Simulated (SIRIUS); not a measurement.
# In2Au (Fm-3m) in SIRIUS: a series of runs, part 7 of 7

SIRIUS 7.12.0. Earlier steps stand in the parts before.

**14. Equation of state, PBE, 24.28 Å³/atom (volume scaled by 1.06)**

File sirius.json:

```json
{
  "control": {
    "processing_unit": "cpu",
    "std_evp_solver_name": "lapack",
    "gen_evp_solver_name": "lapack",
    "verbosity": 2,
    "print_forces": false,
    "ortho_rf": true,
    "use_second_variation": true,
    "rmt_max": 3.0,
    "num_bands_to_print": 24,
    "save_wf": true
  },
  "parameters": {
    "electronic_structure_method": "full_potential_lapwlo",
    "xc_functionals": ["XC_GGA_X_PBE", "XC_GGA_C_PBE"],
    "core_relativity": "dirac",
    "valence_relativity": "iora",
    "num_fv_states": 48,
    "smearing": "fermi_dirac",
    "smearing_width": 0.0018374661,
    "pw_cutoff": 20,
    "gk_cutoff": 3.52,
    "lmax_apw": 11,
    "lmax_rho": 8,
    "lmax_pot": 8,
    "num_mag_dims": 0,
    "auto_rmt": 0,
    "ngridk": [7, 7, 7],
    "shiftk": [0, 0, 0],
    "num_dft_iter": 80,
    "energy_tol": 1e-07,
    "density_tol": 1e-05,
    "use_symmetry": true
  },
  "settings": {"tol_ne": 1e-10},
  "iterative_solver": {"type": "exact"},
  "mixer": {"type": "anderson", "beta": 0.5, "max_history": 8},
  "unit_cell": {
    "lattice_vectors": [[0.0, 6.2639909985, 6.2639909985], [6.2639909985, 0.0, 6.2639909985], [6.2639909985, 6.2639909985, 0.0]],
    "atom_types": ["Au", "In"],
    "atom_files": {"Au": "Au.json", "In": "In.json"},
    "atoms": {"Au": [[0.0, 0.0, 0.0]], "In": [[0.75, 0.75, 0.75], [0.25, 0.25, 0.25]]}
  }
}
```

File Au.json:

```json
{
  "name": "gold",
  "symbol": "Au",
  "number": 79,
  "mass": 196.966569,
  "rmin": 1e-06,
  "rmt": 2.61,
  "nrmt": 800,
  "rinf": 13.44,
  "core": "1s2s2p3s3p3d4s4p4d",
  "valence": [
    {"basis": [{"enu": 0.01, "dme": 0, "n": 0, "auto": 0}, {"enu": 0.01, "dme": 1, "n": 0, "auto": 0}]},
    {"l": 0, "n": 1, "basis": [{"enu": 0.11, "dme": 0, "n": 0, "auto": 0}]},
    {"l": 1, "n": 2, "basis": [{"enu": 0.11, "dme": 0, "n": 0, "auto": 0}]},
    {"l": 2, "n": 3, "basis": [{"enu": 0.11, "dme": 0, "n": 0, "auto": 0}]},
    {"l": 3, "n": 4, "basis": [{"enu": 0.11, "dme": 0, "n": 0, "auto": 0}]},
    {"l": 4, "n": 5, "basis": [{"enu": 0.11, "dme": 0, "n": 0, "auto": 0}]}
  ],
  "lo": [
    {"l": 0, "basis": [{"enu": 0.11, "dme": 0, "n": 0, "auto": 0}, {"enu": 0.11, "dme": 1, "n": 0, "auto": 0}]},
    {
      "l": 0,
      "basis": [{"enu": -3.6444, "dme": 0, "n": 5, "auto": 1}, {"enu": -3.6444, "dme": 1, "n": 5, "auto": 1}]
    },
    {
      "l": 0,
      "basis": [{"enu": -3.6444, "dme": 1, "n": 5, "auto": 1}, {"enu": 0.11, "dme": 0, "n": 0, "auto": 0}]
    },
    {"l": 0, "basis": [{"enu": 0.11, "dme": 0, "n": 0, "auto": 0}, {"enu": 2.4588, "dme": 0, "n": 0, "auto": 0}]},
    {"l": 1, "basis": [{"enu": 0.11, "dme": 0, "n": 0, "auto": 0}, {"enu": 0.11, "dme": 1, "n": 0, "auto": 0}]},
    {
      "l": 1,
      "basis": [{"enu": -1.8679, "dme": 0, "n": 5, "auto": 1}, {"enu": -1.8679, "dme": 1, "n": 5, "auto": 1}]
    },
    {
      "l": 1,
      "basis": [{"enu": -1.8679, "dme": 1, "n": 5, "auto": 1}, {"enu": 0.11, "dme": 0, "n": 0, "auto": 0}]
    },
    {"l": 1, "basis": [{"enu": 0.11, "dme": 0, "n": 0, "auto": 0}, {"enu": 2.8111, "dme": 0, "n": 0, "auto": 0}]},
    {"l": 2, "basis": [{"enu": 0.11, "dme": 0, "n": 0, "auto": 0}, {"enu": 0.11, "dme": 1, "n": 0, "auto": 0}]},
    {"l": 2, "basis": [{"enu": 0.11, "dme": 1, "n": 0, "auto": 0}, {"enu": 0.11, "dme": 2, "n": 0, "auto": 0}]},
    {"l": 2, "basis": [{"enu": 0.11, "dme": 0, "n": 0, "auto": 0}, {"enu": 2.4, "dme": 0, "n": 0, "auto": 0}]},
    {"l": 3, "basis": [{"enu": 0.11, "dme": 0, "n": 0, "auto": 0}, {"enu": 0.11, "dme": 1, "n": 0, "auto": 0}]},
    {
      "l": 3,
      "basis": [{"enu": -2.6791, "dme": 0, "n": 4, "auto": 1}, {"enu": -2.6791, "dme": 1, "n": 4, "auto": 1}]
    },
    {
      "l": 3,
      "basis": [{"enu": -2.6791, "dme": 1, "n": 4, "auto": 1}, {"enu": 0.11, "dme": 0, "n": 0, "auto": 0}]
    },
    {"l": 3, "basis": [{"enu": 0.11, "dme": 0, "n": 0, "auto": 0}, {"enu": 3.5157, "dme": 0, "n": 0, "auto": 0}]},
    {"l": 4, "basis": [{"enu": 0.11, "dme": 0, "n": 0, "auto": 0}, {"enu": 0.11, "dme": 1, "n": 0, "auto": 0}]},
    {"l": 4, "basis": [{"enu": 0.11, "dme": 0, "n": 0, "auto": 0}, {"enu": 2.9285, "dme": 0, "n": 0, "auto": 0}]}
  ],
  "free_atom": [... radial grid and density of the free atom, the start of the SCF ...]
}
```

File In.json:

```json
{
  "name": "indium",
  "symbol": "In",
  "number": 49,
  "mass": 114.818,
  "rmin": 1e-06,
  "rmt": 2.51,
  "nrmt": 800,
  "rinf": 19.56,
  "core": "1s2s2p3s3p3d",
  "valence": [
    {"basis": [{"enu": 0.01, "dme": 0, "n": 0, "auto": 0}, {"enu": 0.01, "dme": 1, "n": 0, "auto": 0}]},
    {"l": 0, "n": 1, "basis": [{"enu": 0.0541, "dme": 0, "n": 0, "auto": 0}]},
    {"l": 1, "n": 2, "basis": [{"enu": 0.11, "dme": 0, "n": 0, "auto": 0}]},
    {"l": 2, "n": 3, "basis": [{"enu": 0.11, "dme": 0, "n": 0, "auto": 0}]},
    {"l": 3, "n": 4, "basis": [{"enu": 0.11, "dme": 0, "n": 0, "auto": 0}]}
  ],
  "lo": [
    {
      "l": 0,
      "basis": [{"enu": 0.0541, "dme": 0, "n": 0, "auto": 0}, {"enu": 0.0541, "dme": 1, "n": 0, "auto": 0}]
    },
    {
      "l": 0,
      "basis": [{"enu": -4.1673, "dme": 0, "n": 4, "auto": 1}, {"enu": -4.1673, "dme": 1, "n": 4, "auto": 1}]
    },
    {
      "l": 0,
      "basis": [{"enu": -4.1673, "dme": 1, "n": 4, "auto": 1}, {"enu": 0.0541, "dme": 0, "n": 0, "auto": 0}]
    },
    {
      "l": 0,
      "basis": [{"enu": 0.0541, "dme": 0, "n": 0, "auto": 0}, {"enu": 2.5938, "dme": 0, "n": 0, "auto": 0}]
    },
    {"l": 1, "basis": [{"enu": 0.11, "dme": 0, "n": 0, "auto": 0}, {"enu": 0.11, "dme": 1, "n": 0, "auto": 0}]},
    {
      "l": 1,
      "basis": [{"enu": -2.6547, "dme": 0, "n": 4, "auto": 1}, {"enu": -2.6547, "dme": 1, "n": 4, "auto": 1}]
    },
    {
      "l": 1,
      "basis": [{"enu": -2.6547, "dme": 1, "n": 4, "auto": 1}, {"enu": 0.11, "dme": 0, "n": 0, "auto": 0}]
    },
    {"l": 1, "basis": [{"enu": 0.11, "dme": 0, "n": 0, "auto": 0}, {"enu": 3.0306, "dme": 0, "n": 0, "auto": 0}]},
    {"l": 2, "basis": [{"enu": 0.11, "dme": 0, "n": 0, "auto": 0}, {"enu": 0.11, "dme": 1, "n": 0, "auto": 0}]},
    {
      "l": 2,
      "basis": [{"enu": -0.4803, "dme": 0, "n": 4, "auto": 1}, {"enu": -0.4803, "dme": 1, "n": 4, "auto": 1}]
    },
    {
      "l": 2,
      "basis": [{"enu": -0.4803, "dme": 1, "n": 4, "auto": 1}, {"enu": 0.11, "dme": 0, "n": 0, "auto": 0}]
    },
    {"l": 2, "basis": [{"enu": 0.11, "dme": 0, "n": 0, "auto": 0}, {"enu": 3.4115, "dme": 0, "n": 0, "auto": 0}]},
    {"l": 3, "basis": [{"enu": 0.11, "dme": 0, "n": 0, "auto": 0}, {"enu": 0.11, "dme": 1, "n": 0, "auto": 0}]},
    {"l": 3, "basis": [{"enu": 0.11, "dme": 0, "n": 0, "auto": 0}, {"enu": 2.8719, "dme": 0, "n": 0, "auto": 0}]}
  ],
  "free_atom": [... radial grid and density of the free atom, the start of the SCF ...]
}
```

File sirius_start.json:

```json
{
  "control": {
    "processing_unit": "cpu",
    "std_evp_solver_name": "lapack",
    "gen_evp_solver_name": "lapack",
    "verbosity": 1,
    "print_forces": false,
    "ortho_rf": true,
    "use_second_variation": true,
    "rmt_max": 3.0,
    "num_bands_to_print": 24,
    "save_wf": false
  },
  "parameters": {
    "electronic_structure_method": "full_potential_lapwlo",
    "xc_functionals": ["XC_LDA_X", "XC_LDA_C_PW"],
    "core_relativity": "dirac",
    "valence_relativity": "iora",
    "num_fv_states": 48,
    "smearing": "fermi_dirac",
    "smearing_width": 0.0055123983,
    "pw_cutoff": 20,
    "gk_cutoff": 2.82,
    "lmax_apw": 11,
    "lmax_rho": 8,
    "lmax_pot": 8,
    "num_mag_dims": 0,
    "auto_rmt": 0,
    "ngridk": [3, 3, 3],
    "shiftk": [0, 0, 0],
    "num_dft_iter": 30,
    "energy_tol": 0.01,
    "density_tol": 0.05,
    "use_symmetry": true
  },
  "settings": {"tol_ne": 1e-10},
  "iterative_solver": {"type": "exact"},
  "mixer": {"type": "anderson", "beta": 0.5, "max_history": 8},
  "unit_cell": {
    "lattice_vectors": [[0.0, 6.2639909985, 6.2639909985], [6.2639909985, 0.0, 6.2639909985], [6.2639909985, 6.2639909985, 0.0]],
    "atom_types": ["Au", "In"],
    "atom_files": {"Au": "Au.json", "In": "In.json"},
    "atoms": {"Au": [[0.0, 0.0, 0.0]], "In": [[0.75, 0.75, 0.75], [0.25, 0.25, 0.25]]}
  }
}
```

Started as:

```sh
$ OMP_NUM_THREADS=1 sirius.scf --input=sirius_start.json --output=start.json
$ OMP_NUM_THREADS=1 sirius.scf --input=sirius.json --output=output.json --task=1
```

Wall time 2.1 min (1 thread of Arm Neoverse V2, shared host); peak memory 0.64 GiB.

Results (log left out):

```
Free energy                                       : -838504.3625 eV
Band gap on the k mesh                            : none (metal or under the smearing width)
All electrons inside the program's atomic spheres : Au 77.84; In 47.15 (radii Au 2.61, In 2.51 bohr)
```

**15. Equation of state, PBE**

Potentials or basis: all-electron FP-LAPW, apw+lo standard.

No new run: the results of the series are fitted here.

What came out:

| Item | Value |
| --- | --- |
| Equilibrium volume | 25.47 Å³/atom (rough: see the caveat) |
| Bulk modulus | 38 GPa (rough) |

Energy against volume, from the lowest point:
```
volume (Å³/atom)  energy (meV/atom)
          21.532             108.95
          21.990              77.88
          22.448              53.50
          22.907              34.09
          23.365              18.68
          23.823               7.61
          24.281               0.00
```

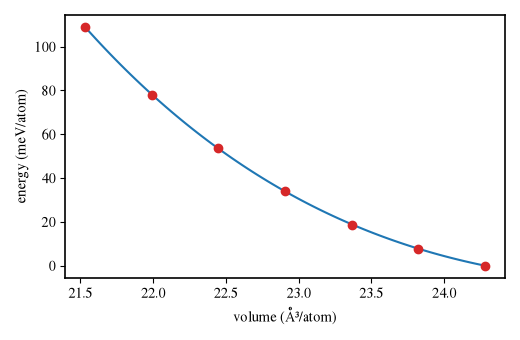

Energy against volume with the fitted curve.

Caveat: the minimum lies near or beyond the end of the volumes run; the fit is doubtful: noisy points or a state that changes with volume.
